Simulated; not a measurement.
Bi₂S₂O: geometry relaxation (part 1 of 3)

The run: geometry relaxation of Bi₂S₂O (P4/nmm, 10 atoms in the cell). Method and program: DFT PBEsol, scalar-relativistic, plane waves, PAW, no spin polarisation.

The structure derives from a Materials Project entry. It belongs to a series of runs on one base structure; here: volume × 1.10, shape and atoms relaxed.

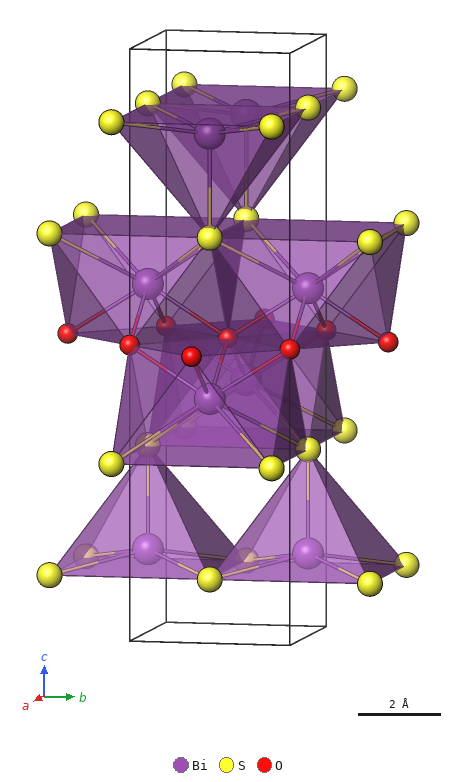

Fig. 1: The starting structure (polyhedral view of the cell of the calculation, seen slightly off an axis; polyhedra are completed across the faces of the cell). An atom can appear more than once, as a periodic image.

Input file:
```yaml
crystal:
  lattice:
    - [4.0211719654, 0.0, 0.0]
    - [0.0, 4.0211719654, 0.0]
    - [0.0, 0.0, 14.5937058408]
  atoms:
    - { symbol: Bi, position: [0.0, 0.5, 0.8605522001] }
    - { symbol: Bi, position: [0.5, 0.0, 0.1394477999] }
    - { symbol: Bi, position: [0.5, 0.0, 0.5873059901] }
    - { symbol: Bi, position: [0.0, 0.5, 0.4126940099] }
    - { symbol: S, position: [0.5, 0.0, 0.8922155883] }
    - { symbol: S, position: [0.0, 0.5, 0.1077844117] }
    - { symbol: S, position: [0.0, 0.5, 0.6848929991] }
    - { symbol: S, position: [0.5, 0.0, 0.3151070009] }
    - { symbol: O, position: [0.0, 0.0, 0.5] }
    - { symbol: O, position: [0.5, 0.5, 0.5] }
basis:
  ecutwfc: 420
kpoints:
  mp_grid: { grid: [8, 8, 2] }
hamiltonian:
  xc: pbesol
scf:
  occupations: { method: gaussian, width: 0.02 }
output:
  forces: true
  stress: true
  eigenvalues: true
  write_density: true
  write_potential: true
  elf: true
  volumetric_format: npy
relax:
  adjacent_minimum: "off"
  f_tol: 0.01
  max_steps: 30
  cell: { stress_tol: 0.1, fix: [volume] }
```

Command:
```bash
dft run input.yaml --threads 2 --pin off --max-ram 5120MiB --backend cpu --events-out ev --progress --plain --runs-dir out
```

Output:
```
Engine: dft, aarch64-unknown-linux-gnu
Pseudopotentials: kind: paw
Pseudopotential: Bi, paw, valence charge 15, recommended cutoff 420 eV (normal), Bi.paw
Pseudopotential: S, paw, valence charge 6, recommended cutoff 420 eV (normal), S.paw
Pseudopotential: O, paw, valence charge 6, recommended cutoff 420 eV (normal), O.paw
Functional definition: PBEsol
  exchange = pbesol_x
  correlation = pbesol_c
Crystal: 10 atoms, lattice volume = 235.978 Å³
Basis set: ecut = 420 eV, 4633 PW (Γ), exchange–correlation on 54×54×200 points (8 copies of the dense FFT grid, shifted against one another)
Bands: 58, of which v1, the nominal top of the filled ones, is band 48 counted from 1 (47 counted from 0)
Symmetry: 16 space group operations
Space group: P4/nmm (ITA 129), of the structure as read, at distance tolerance 6.2e-5 Å
k-points: 30 of 128
Non-local potential: Bi, projectors of the file, l = 0: 2, l = 1: 2, l = 2: 2, l = 3: 2
Non-local potential: S, projectors of the file, l = 0: 2, l = 1: 2, l = 2: 2
Non-local potential: O, projectors of the file, l = 0: 2, l = 1: 2, l = 2: 1
PAW form: soft (Blöchl's): semilocal exchange-correlation on the pseudo side does not see the compensation charge
PAW frozen core: Bi, regenerated for the run's functional, and the local potential with it (the file was generated under x = pbe(κ = 0.804, μ = 0.2195149727645171), c = pbe(β = 0.06672455060314922))
PAW frozen core: S, regenerated for the run's functional, and the local potential with it (the file was generated under x = pbe(κ = 0.804, μ = 0.2195149727645171), c = pbe(β = 0.06672455060314922))
PAW frozen core: O, regenerated for the run's functional, and the local potential with it (the file was generated under x = pbe(κ = 0.804, μ = 0.2195149727645171), c = pbe(β = 0.06672455060314922))
PAW one-centre angular grid: Bi, 590 points (default); XC on 64 Gauss nodes
PAW one-centre angular grid: S, 110 points (default); XC on 64 Gauss nodes
PAW one-centre angular grid: O, 110 points (default); XC on 64 Gauss nodes
Initial density: superposition of atomic densities (neutral atoms: chi_scale 0, normalization atom), corrected by the library's trained network
Initial wavefunctions: pseudopotential atomic-orbital guess
Functional: x = pbesol(κ = 0.804, μ = 0.12345679012345678), c = pbesol(β = 0.046)
SCF iter   1: F=—  HF=-53630.973712 eV  |F-HF|=—  |Δ(HF+E_count)|=         —  Δρ=9.74e-3  dr2=4.20e-1  ethr=1.77e-3  ⟨swp⟩=6.5  Hψ=7130  notcnv=0  defer=2
preconditioner: auto → Resta (q_TF=auto, 2.349 Å⁻¹)  ε∞=3.2  [insulator: Δε(μ)=0.948 eV  Ē_g=16.109 eV  σ=0.020 eV  W_gap=1.00  n_scr=58 (ndim 8)  ℏωp=23.7 eV  f_vac=0.015  D(μ)=0.00/eV (n_scr^D=0)  ε∞_Penn≈3.2]
SCF iter   2: F=—  HF=-53630.935631 eV  |F-HF|=—  |Δ(HF+E_count)|=   3.81e-2  Δρ=6.25e-3  dr2=2.56e-1  ethr=4.38e-4  ⟨swp⟩=2.7  Hψ=3135  notcnv=0  defer=80
SCF iter   3: F=—  HF=-53630.905663 eV  |F-HF|=—  |Δ(HF+E_count)|=   3.00e-2  Δρ=1.33e-3  dr2=4.68e-3  ethr=2.67e-4  ⟨swp⟩=2.2  Hψ=2370  notcnv=0  defer=80
SCF iter   4: F=—  HF=-53630.905126 eV  |F-HF|=—  |Δ(HF+E_count)|=   5.38e-4  Δρ=4.82e-4  dr2=6.31e-4  ethr=4.87e-6  ⟨swp⟩=2.3  Hψ=2948  notcnv=0  defer=89
SCF iter   5: F=—  HF=-53630.905233 eV  |F-HF|=—  |Δ(HF+E_count)|=   1.07e-4  Δρ=2.63e-4  dr2=2.42e-4  ethr=6.57e-7  ⟨swp⟩=2.0  Hψ=2160  notcnv=0  defer=89
SCF iter   6: F=—  HF=-53630.905226 eV  |F-HF|=—  |Δ(HF+E_count)|=   6.44e-6  Δρ=7.72e-5  dr2=1.27e-5  ethr=2.52e-7  ⟨swp⟩=2.0  Hψ=2347  notcnv=0  defer=89
SCF iter   7: F=—  HF=-53630.905212 eV  |F-HF|=—  |Δ(HF+E_count)|=   1.43e-5  Δρ=1.99e-5  dr2=1.01e-6  ethr=1.32e-8  ⟨swp⟩=2.0  Hψ=2190  notcnv=0  defer=89
SCF iter   8: F=-53630.905213 eV  HF=-53630.905213 eV  |F-HF|=6.57e-9  |Δ(HF+E_count)|=   1.10e-6  Δρ=5.42e-6  dr2=9.83e-8  ethr=1.04e-10  ⟨swp⟩=13.8  Hψ=14097  notcnv=0
SCF 1 converged in 8 iterations: F = -53630.905213 eV  dr2 = 9.83e-8
  greatest PAW one-centre occupation: 0.991 electrons in one spin orbital (limit 2), on the Bi atom at site 3 (counted from 0), in its partial waves of l = 2
relax step   1: F+E_penalty+E_count = -53630.90521305 eV  Δ(F+E_penalty+E_count) = +0.000e0 eV  max|allowed force component| = 3.794e-1 eV/Å  Δτ_max = 0.0000 Å  P = -5.618 GPa  Ω = 235.978 Å³  fix = [volume]  reactions: volume -5.618 GPa  (8 SCF iters, dr2 threshold 1.00e-7 eV, accepted)
Basis set: ecut = 420 eV, 4617 PW (Γ), exchange–correlation on 54×54×200 points (8 copies of the dense FFT grid, shifted against one another)
Initial density: handed on by an earlier stage of this run
Initial wavefunctions: those handed on with the density
iter 1 solved again at ethr=8.55e-5 eV; its pass at ethr=3.10e-3 eV (dr2=8.21e-2 eV) is discarded
SCF iter   1: F=—  HF=-53630.955550 eV  |F-HF|=—  |Δ(HF+E_count)|=         —  Δρ=5.64e-3  dr2=8.31e-2  ethr=8.55e-5  ⟨swp⟩=2.5  Hψ=9007  notcnv=0
preconditioner: auto → Resta (q_TF=auto, 2.349 Å⁻¹)  ε∞=3.1  [insulator: Δε(μ)=0.964 eV  Ē_g=16.280 eV  σ=0.020 eV  W_gap=1.00  n_scr=58 (ndim 8)  ℏωp=23.7 eV  f_vac=0.023  D(μ)=0.00/eV (n_scr^D=0)  ε∞_Penn≈3.1]
SCF iter   2: F=—  HF=-53630.943781 eV  |F-HF|=—  |Δ(HF+E_count)|=   1.18e-2  Δρ=2.61e-3  dr2=2.62e-2  ethr=8.55e-5  ⟨swp⟩=3.3  Hψ=2760  notcnv=0
SCF iter   3: F=—  HF=-53630.941514 eV  |F-HF|=—  |Δ(HF+E_count)|=   2.27e-3  Δρ=1.84e-3  dr2=1.20e-2  ethr=2.72e-5  ⟨swp⟩=3.1  Hψ=2258  notcnv=0
SCF iter   4: F=—  HF=-53630.940353 eV  |F-HF|=—  |Δ(HF+E_count)|=   1.16e-3  Δρ=4.79e-4  dr2=7.00e-4  ethr=1.25e-5  ⟨swp⟩=2.2  Hψ=2639  notcnv=0  defer=57
SCF iter   5: F=—  HF=-53630.940332 eV  |F-HF|=—  |Δ(HF+E_count)|=   2.08e-5  Δρ=2.59e-4  dr2=1.90e-4  ethr=7.30e-7  ⟨swp⟩=2.0  Hψ=2338  notcnv=0  defer=57
SCF iter   6: F=—  HF=-53630.940322 eV  |F-HF|=—  |Δ(HF+E_count)|=   9.49e-6  Δρ=7.34e-5  dr2=1.15e-5  ethr=1.98e-7  ⟨swp⟩=2.0  Hψ=2320  notcnv=0  defer=57
SCF iter   7: F=—  HF=-53630.940330 eV  |F-HF|=—  |Δ(HF+E_count)|=   7.52e-6  Δρ=2.15e-5  dr2=1.20e-6  ethr=1.20e-8  ⟨swp⟩=2.0  Hψ=2185  notcnv=0  defer=57
SCF iter   8: F=-53630.940331 eV  HF=-53630.940331 eV  |F-HF|=7.68e-8  |Δ(HF+E_count)|=   9.71e-7  Δρ=5.22e-6  dr2=7.74e-8  ethr=1.04e-9  ⟨swp⟩=13.9  Hψ=13837  notcnv=0
SCF 2 converged in 8 iterations: F = -53630.940331 eV  dr2 = 7.74e-8
relax step   2: F+E_penalty+E_count = -53630.94033086 eV  Δ(F+E_penalty+E_count) = -3.512e-2 eV  max|allowed force component| = 5.211e-1 eV/Å  Δτ_max = 0.1046 Å  P = -3.693 GPa  Ω = 235.978 Å³  energy of the carried Pulay correction = -3.124e-17 eV  fix = [volume]  reactions: volume -3.693 GPa  (8 SCF iters, dr2 threshold 1.00e-6 eV, accepted)
iter 1 solved again at ethr=5.08e-4 eV; its pass at ethr=3.10e-3 eV (dr2=4.88e-1 eV) is discarded
SCF iter   1: F=—  HF=-53631.046024 eV  |F-HF|=—  |Δ(HF+E_count)|=         —  Δρ=9.57e-3  dr2=4.99e-1  ethr=5.08e-4  ⟨swp⟩=2.0  Hψ=8476  notcnv=0
preconditioner: auto → Resta (q_TF=auto, 2.349 Å⁻¹)  ε∞=3.1  [insulator: Δε(μ)=0.911 eV  Ē_g=16.344 eV  σ=0.020 eV  W_gap=1.00  n_scr=58 (ndim 8)  ℏωp=23.7 eV  f_vac=0.052  D(μ)=0.00/eV (n_scr^D=0)  ε∞_Penn≈3.1]
SCF iter   2: F=—  HF=-53631.002979 eV  |F-HF|=—  |Δ(HF+E_count)|=   4.30e-2  Δρ=5.23e-3  dr2=1.83e-1  ethr=5.08e-4  ⟨swp⟩=3.6  Hψ=2650  notcnv=0
SCF iter   3: F=—  HF=-53630.985148 eV  |F-HF|=—  |Δ(HF+E_count)|=   1.78e-2  Δρ=3.50e-3  dr2=3.05e-2  ethr=1.90e-4  ⟨swp⟩=2.8  Hψ=2287  notcnv=0  defer=81
SCF iter   4: F=—  HF=-53630.982700 eV  |F-HF|=—  |Δ(HF+E_count)|=   2.45e-3  Δρ=1.70e-3  dr2=6.62e-3  ethr=3.18e-5  ⟨swp⟩=2.2  Hψ=2415  notcnv=0  defer=85
SCF iter   5: F=—  HF=-53630.981783 eV  |F-HF|=—  |Δ(HF+E_count)|=   9.17e-4  Δρ=2.84e-4  dr2=2.88e-4  ethr=6.90e-6  ⟨swp⟩=2.0  Hψ=2660  notcnv=0  defer=85
SCF iter   6: F=—  HF=-53630.981853 eV  |F-HF|=—  |Δ(HF+E_count)|=   6.99e-5  Δρ=1.23e-4  dr2=3.60e-5  ethr=3.00e-7  ⟨swp⟩=2.2  Hψ=2300  notcnv=0  defer=85
SCF iter   7: F=—  HF=-53630.981875 eV  |F-HF|=—  |Δ(HF+E_count)|=   2.17e-5  Δρ=3.22e-5  dr2=3.17e-6  ethr=3.75e-8  ⟨swp⟩=2.0  Hψ=2407  notcnv=0  defer=85
SCF iter   8: F=-53630.981877 eV  HF=-53630.981877 eV  |F-HF|=1.63e-7  |Δ(HF+E_count)|=   2.42e-6  Δρ=7.75e-6  dr2=1.73e-7  ethr=1.04e-9  ⟨swp⟩=15.7  Hψ=15408  notcnv=0
SCF 3 converged in 8 iterations: F = -53630.981877 eV  dr2 = 1.73e-7
relax step   3: F+E_penalty+E_count = -53630.98187724 eV  Δ(F+E_penalty+E_count) = -4.155e-2 eV  max|allowed force component| = 2.026e-1 eV/Å  Δτ_max = 0.1942 Å  P = -2.459 GPa  Ω = 235.978 Å³  energy of the carried Pulay correction = +1.874e-16 eV  fix = [volume]  reactions: volume -2.459 GPa  (8 SCF iters, dr2 threshold 1.00e-6 eV, accepted)
Basis set: ecut = 420 eV, 4643 PW (Γ), exchange–correlation on 54×54×200 points (8 copies of the dense FFT grid, shifted against one another)
iter 1 solved again at ethr=2.36e-5 eV; its pass at ethr=3.10e-3 eV (dr2=2.27e-2 eV) is discarded
SCF iter   1: F=—  HF=-53631.006715 eV  |F-HF|=—  |Δ(HF+E_count)|=         —  Δρ=2.39e-3  dr2=2.32e-2  ethr=2.36e-5  ⟨swp⟩=2.9  Hψ=9051  notcnv=0
preconditioner: auto → Resta (q_TF=auto, 2.349 Å⁻¹)  ε∞=3.1  [insulator: Δε(μ)=0.915 eV  Ē_g=16.347 eV  σ=0.020 eV  W_gap=1.00  n_scr=58 (ndim 8)  ℏωp=23.7 eV  f_vac=0.066  D(μ)=0.00/eV (n_scr^D=0)  ε∞_Penn≈3.1]
SCF iter   2: F=—  HF=-53631.003278 eV  |F-HF|=—  |Δ(HF+E_count)|=   3.44e-3  Δρ=1.26e-3  dr2=5.26e-3  ethr=2.36e-5  ⟨swp⟩=3.0  Hψ=2549  notcnv=0
SCF iter   3: F=—  HF=-53631.002811 eV  |F-HF|=—  |Δ(HF+E_count)|=   4.66e-4  Δρ=7.10e-4  dr2=2.85e-3  ethr=5.48e-6  ⟨swp⟩=2.4  Hψ=2448  notcnv=0
SCF iter   4: F=—  HF=-53631.002530 eV  |F-HF|=—  |Δ(HF+E_count)|=   2.81e-4  Δρ=2.46e-4  dr2=1.69e-4  ethr=2.97e-6  ⟨swp⟩=2.0  Hψ=1947  notcnv=0
SCF iter   5: F=—  HF=-53631.002606 eV  |F-HF|=—  |Δ(HF+E_count)|=   7.55e-5  Δρ=1.21e-4  dr2=4.39e-5  ethr=1.76e-7  ⟨swp⟩=2.1  Hψ=2587  notcnv=0
SCF iter   6: F=—  HF=-53631.002604 eV  |F-HF|=—  |Δ(HF+E_count)|=   2.12e-6  Δρ=3.90e-5  dr2=3.26e-6  ethr=4.58e-8  ⟨swp⟩=2.0  Hψ=2415  notcnv=0
SCF iter   7: F=-53631.002606 eV  HF=-53631.002606 eV  |F-HF|=1.18e-7  |Δ(HF+E_count)|=   1.93e-6  Δρ=1.15e-5  dr2=3.47e-7  ethr=1.04e-9  ⟨swp⟩=12.5  Hψ=14902  notcnv=0
SCF 4 converged in 7 iterations: F = -53631.002606 eV  dr2 = 3.47e-7
relax step   4: F+E_penalty+E_count = -53631.00260584 eV  Δ(F+E_penalty+E_count) = -2.073e-2 eV  max|allowed force component| = 1.671e-1 eV/Å  Δτ_max = 0.0656 Å  P = -1.695 GPa  Ω = 235.978 Å³  energy of the carried Pulay correction = +1.749e-15 eV  fix = [volume]  reactions: volume -1.695 GPa  (7 SCF iters, dr2 threshold 1.00e-6 eV, accepted)
Basis set: ecut = 420 eV, 4635 PW (Γ), exchange–correlation on 54×54×200 points (8 copies of the dense FFT grid, shifted against one another)
iter 1 solved again at ethr=1.37e-6 eV; its pass at ethr=3.10e-3 eV (dr2=1.32e-3 eV) is discarded
SCF iter   1: F=—  HF=-53631.005485 eV  |F-HF|=—  |Δ(HF+E_count)|=         —  Δρ=6.50e-4  dr2=1.29e-3  ethr=1.37e-6  ⟨swp⟩=2.4  Hψ=7953  notcnv=0
preconditioner: auto → Resta (q_TF=auto, 2.349 Å⁻¹)  ε∞=3.1  [insulator: Δε(μ)=0.910 eV  Ē_g=16.356 eV  σ=0.020 eV  W_gap=1.00  n_scr=58 (ndim 8)  ℏωp=23.7 eV  f_vac=0.068  D(μ)=0.00/eV (n_scr^D=0)  ε∞_Penn≈3.1]
SCF iter   2: F=—  HF=-53631.005276 eV  |F-HF|=—  |Δ(HF+E_count)|=   2.09e-4  Δρ=3.14e-4  dr2=3.99e-4  ethr=1.35e-6  ⟨swp⟩=2.1  Hψ=2264  notcnv=0
SCF iter   3: F=—  HF=-53631.005264 eV  |F-HF|=—  |Δ(HF+E_count)|=   1.25e-5  Δρ=2.27e-4  dr2=2.12e-4  ethr=4.16e-7  ⟨swp⟩=2.0  Hψ=2142  notcnv=0
SCF iter   4: F=—  HF=-53631.005239 eV  |F-HF|=—  |Δ(HF+E_count)|=   2.46e-5  Δρ=7.06e-5  dr2=1.59e-5  ethr=2.20e-7  ⟨swp⟩=2.0  Hψ=2399  notcnv=0
SCF iter   5: F=—  HF=-53631.005238 eV  |F-HF|=—  |Δ(HF+E_count)|=   1.32e-6  Δρ=2.75e-5  dr2=1.88e-6  ethr=1.65e-8  ⟨swp⟩=2.0  Hψ=2478  notcnv=0
SCF iter   6: F=-53631.005238 eV  HF=-53631.005238 eV  |F-HF|=1.28e-7  |Δ(HF+E_count)|=   2.71e-7  Δρ=9.28e-6  dr2=1.54e-7  ethr=1.04e-9  ⟨swp⟩=11.4  Hψ=13886  notcnv=0
SCF 5 converged in 6 iterations: F = -53631.005238 eV  dr2 = 1.54e-7
```

A run of the PBEsol fixed-volume relaxation behind this (10 atoms in its input) needed 97 s of wall time on 2 threads of Arm Neoverse V2, with a peak memory of 0.7 GiB. The host was shared, so the time is rough. The program was a development build.
